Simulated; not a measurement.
# C2H3N (acetonitrile) at 6 levels

We compute a comparison of 6 runs (HF/3-21G, B3LYP/6-31G*, BHLYP/def2-TZVP, HSE06/def2-TZVP, PBE/def2-TZVP, CCSD/def2-TZVP) of C2H3N (acetonitrile). 

Program for the calculation: unnamed code.

58 further runs of the same task are left out: 1 that didn't finish, 57 set aside as unsound or not needed.

**What is known from experiment.**

The values are for the free molecule in the gas phase, and each $\pm$ is one standard deviation. The rotational lines were measured on low-pressure vapour in absorption cells [1][2].

For the main isotopologue, the ground-state constant $B_0$ is $9198.899134 \pm 0.000011$ MHz [1] or $9198.899167 \pm 0.000011$ MHz [2]. The two differ by three times the quoted error, which is immaterial for a calculation. The axial constant $A_0$ is 158099 MHz [2].

$B_0$ is averaged over zero-point motion, whereas an optimised geometry gives the equilibrium constant $B_e$. One part of the difference can be read from experiment: exciting the CCN bend $\nu_8$ raises $B$ by $27.530277 \pm 0.000049$ MHz [2]. As this mode is doubly degenerate, its zero-point motion alone lifts $B_0$ by about 28 MHz to first order. The other modes contribute too, so this is not the whole correction.

Isotopic substitution tests the geometry atom by atom. $B_0$ is 9194.349983 MHz for CH$_3$$^{13}$CN, 8933.309412 MHz for $^{13}$CH$_3$CN and 8922.038611 MHz for CH$_3$C$^{15}$N, all to better than 0.0001 MHz [1]. The nitrile carbon lies close to the centre of mass, so replacing it changes $B_0$ by only 4.55 MHz, against 265.59 MHz for the methyl carbon. The asymmetric top CH$_2$DCN has $A_0 = 121074.677 \pm 0.020$, $B_0 = 8759.19794 \pm 0.00023$ and $C_0 = 8608.54255 \pm 0.00024$ MHz, in Watson's S reduction [1].

The $^{14}$N quadrupole coupling $eQq$ along the symmetry axis is $-4.22324 \pm 0.0011$ MHz [1] or $-4.22308 \pm 0.0011$ MHz [2]. The fit in [1] relies on earlier hyperfine data, so the closeness of the two values should not be read as independent confirmation. To compare it with a computed field gradient, a value for the nuclear quadrupole moment must be chosen.

The bend $\nu_8$ lies at $365.024365 \pm 0.000009$ cm$^{-1}$ [2]. Its overtone is split into an $l=0$ level at $716.75042 \pm 0.00013$ cm$^{-1}$ and an $l=2$ level at $739.148225 \pm 0.000056$ cm$^{-1}$ [2]. A harmonic calculation places both at exactly twice the fundamental; the measured levels lie about 13 cm$^{-1}$ below and 9 cm$^{-1}$ above that point, so the splitting of 22.40 cm$^{-1}$ tests only an anharmonic treatment. The CC stretch $\nu_4$ at 920.290 cm$^{-1}$ and the CH$_3$ rock $\nu_7$ at 1041.855 cm$^{-1}$ are quoted from earlier work [2]. These two are anharmonic fundamentals, so computed harmonic frequencies should come out somewhat higher.

Sources

[1] "Rotational spectra of isotopic species of methyl cyanide, CH$_3$CN, in their ground vibrational states up to terahertz frequencies" (2009, arXiv:0910.3111)
[2] "Rotational spectroscopy as a tool to investigate interactions between vibrational polyads in symmetric top molecules: low-lying states $v_8 \le 2$ of methyl cyanide, CH$_3$CN" (2015, arXiv:1502.06867)

This is context; the session makes no direct comparison.

### 1 The system as given

The species is C2H3N (6 atoms), meant as a singlet with charge 0. As SMILES, `CC#N`. The C1–C2 distance was set to 2.174 Å, away from the relaxed value. At this shape a bond of the SMILES string is far longer than usual.

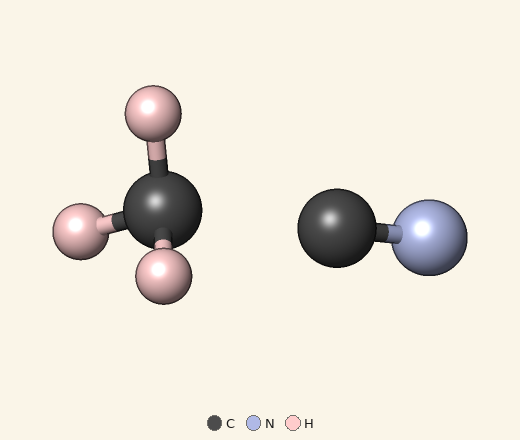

The structure, seen from a chosen angle (carbon dark grey, nitrogen light blue, hydrogen pink).

### 2 The energy at HF/3-21G (run 1)

molecule.yaml reads:

```yaml
basis:
  gaussian:
    orbitals: 3-21G.json
crystal:
  periodic: [false, false, false]
  atoms:
    - {symbol: C, position_ang: [-0.698877, 0.834063, -0.533050]}
    - {symbol: C, position_ang: [0.554920, -0.662210, 0.423280]}
    - {symbol: N, position_ang: [1.217610, -1.453160, 0.928690]}
    - {symbol: H, position_ang: [-0.301817, 1.081523, -1.518610]}
    - {symbol: H, position_ang: [-1.714957, 0.453813, -0.648000]}
    - {symbol: H, position_ang: [-0.728627, 1.741013, 0.072570]}
output: {orbitals: {seedname: orbitals}}
hamiltonian:
  xc: hf
accuracy: high
```

The basis set 3-21G is read from a file made from the Basis Set Exchange's data (not shown).

Started as:

```bash
$ dft run molecule.yaml --threads 1 --pin off --max-ram 3480MiB --events-out events.jsonl --progress --plain --runs-dir runs
```

Log:

```text
Warning: RAYON_NUM_THREADS=1 ignored (pool sized by the plan → 1); use --threads N
Functional definition: HF
  name "HF"
  exchange = exact_x
  correlation = 0
744 factors; integrals over basis functions are off by at most 7.6e-9 eV
mean field evaluation 1: about -3564.2832 eV, gradient 2.9e1 eV
mean field evaluation 2: about -3564.2821 eV, gradient 2.9e1 eV
mean field evaluation 4: about -3566.5665 eV, gradient 3.2e0 eV
mean field evaluation 8: about -3566.6418 eV, gradient 9.0e-2 eV
mean field -3566.64178509 eV, -131.0716680453 hartree, gradient 6.5e-8 eV, S^2 0.000000; 0 other end points of the search recorded, 0 dependent functions left out
reference -3566.64178509 eV, -131.0716680453 hartree; 11, 11 occupied and 22, 22 virtual orbitals, 744 factors
Total energy: -3566.64178509 eV, -131.0716680453 hartree
```

Run time: 0.16 s. Hardware: 1 thread of Intel Xeon 6975P-C (Granite Rapids), shared host.

### 3 A single-point energy at B3LYP/6-31G(d) (Cartesian functions) (run 2)

job.yaml reads:

```yaml
crystal:
  periodic: [false, false, false]
  atoms:
    - symbol: C
      position_ang: [-0.698877, 0.834063, -0.533050]
    - symbol: C
      position_ang: [0.554920, -0.662210, 0.423280]
    - symbol: "N"
      position_ang: [1.217610, -1.453160, 0.928690]
    - symbol: H
      position_ang: [-0.301817, 1.081523, -1.518610]
    - symbol: H
      position_ang: [-1.714957, 0.453813, -0.648000]
    - symbol: H
      position_ang: [-0.728627, 1.741013, 0.072570]
basis:
  gaussian:
    orbitals: "6-31G*"
hamiltonian:
  xc: {name: B3LYP}
output: {orbitals: {seedname: orbitals}}
accuracy: high
```

Started as:

```bash
$ dft run job.yaml --threads 1 --pin off --max-ram 3480MiB --events-out events.jsonl --progress --plain --runs-dir runs
```

Log:

```text
Warning: RAYON_NUM_THREADS=1 ignored (pool sized by the plan → 1); use --threads N
Functional definition: B3LYP
  name "B3LYP"
  parameter a0 = 0.2
  parameter ax = 0.72
  parameter ac = 0.81
  exchange = (1 - a0 - ax)*slater_x + ax*b88_x + a0*exact_x
  correlation = (1 - ac)*vwn_rpa_c + ac*lyp_c
1065 factors; integrals over basis functions are off by at most 3.1e-9 eV
mean field evaluation 1: about -3604.7076 eV, gradient 4.7e1 eV
mean field evaluation 2: about -3577.1141 eV, gradient 1.2e2 eV
mean field evaluation 4: about -3609.4735 eV, gradient 5.1e0 eV
mean field evaluation 8: about -3609.5289 eV, gradient 8.4e-2 eV
mean field evaluation 16: about -3609.5289 eV, gradient 1.5e-6 eV
mean field -3609.52887879 eV, -132.6477396689 hartree, gradient 1.6e-8 eV, S^2 0.000000; 0 other end points of the search recorded, 0 dependent functions left out
reference -3609.52890528 eV, -132.6477406425 hartree; 11, 11 occupied and 40, 40 virtual orbitals, 1065 factors
Total energy: -3609.52890528 eV, -132.6477406425 hartree
```

Wall time 1 s (1 thread of Intel Xeon 6975P-C (Granite Rapids), shared host); peak memory 0.14 GiB.

Runs 3 to 5 aren't shown in full; the table further down has their settings and results.

### 4 A single-point energy at CCSD/def2-TZVP (run 6)

job.yaml reads:

```yaml
crystal:
  periodic: [false, false, false]
  atoms:
    - {symbol: C, position_ang: [-0.698877, 0.834063, -0.533050]}
    - {symbol: C, position_ang: [0.554920, -0.662210, 0.423280]}
    - {symbol: "N", position_ang: [1.217610, -1.453160, 0.928690]}
    - {symbol: H, position_ang: [-0.301817, 1.081523, -1.518610]}
    - {symbol: H, position_ang: [-1.714957, 0.453813, -0.648000]}
    - {symbol: H, position_ang: [-0.728627, 1.741013, 0.072570]}
basis:
  gaussian:
    orbitals: def2-TZVP
scf:
  omitted_lower_state_checks: [cluster_reference, increment]
accuracy: high
correlation:
  method: ccsd
  frozen_orbitals: {C: 1, H: 0, "N": 1}
```

Started as:

```bash
$ dft run job.yaml --threads 1 --pin off --max-ram 3480MiB --events-out events.jsonl --progress --plain --runs-dir runs
```

Log:

```text
Warning: RAYON_NUM_THREADS=1 ignored (pool sized by the plan → 1); use --threads N
[... 11 lines left out ...]
3 core orbitals not correlated: weight in the atoms' cores, before any rotation towards them, 1.000 or more for the frozen orbitals, at most 0.000 for the correlated occupied ones
[... 25 lines left out ...]
Total energy: -3602.49616773 eV, -132.3892923044 hartree
Checks for a lower state left out: cluster_reference, increment
```

It took 11 s on 1 thread of Intel Xeon 6975P-C (Granite Rapids), shared host; peak memory 0.93 GiB.

### 5 Overview of the runs

| run | level | Cartesian functions | frozen core orbitals | energy (Eh) | HOMO energy (eV) | LUMO energy (eV) | HOMO–LUMO gap (eV) | wall time |
| --- | --- | --- | --- | --- | --- | --- | --- | --- |
| 1 | HF/3-21G | no | – | -131.071668 | -12.27 | 2.02 | 14.28 | 0.16 s |
| 2 | B3LYP/6-31G* (Cartesian functions) | yes | – | -132.647741 | -8.96 | -2.69 | 6.27 | 1 s |
| 3 | BHLYP/def2-TZVP | no | – | -132.607698 | -10.68 | -1.70 | 8.97 | 2.9 s |
| 4 | HSE06/def2-TZVP | no | – | -132.520485 | -9.18 | -3.20 | 5.99 | 3.3 s |
| 5 | PBE/def2-TZVP | no | – | -132.530973 | -8.30 | -3.86 | 4.44 | 2.6 s |
| 6 | CCSD/def2-TZVP | no | 3 | -132.389292 | – | – | – | 11 s |

### 6 Results

| quantity | value |
| --- | --- |
| run 6: total energy | -132.38929 Eh |
| run 6: correlation energy (3 core orbitals frozen) | -528.1 mEh |
| run 6: T1 diagnostic | 0.023 |

**Reading.** Over runs 1, 2, 3, 4, 5 the HOMO–LUMO gap runs from 4.44 eV (PBE/def2-TZVP) to 14.28 eV (HF/3-21G). The two ends differ in method and basis. Totals of different functionals can't be ranked against each other. In run 6 the log says that unrestricted orbitals would lower the reference, so the values rest on an unstable closed-shell determinant (other closed-shell runs at this shape may share the fault). All runs together took 21 s, the longest 11 s.
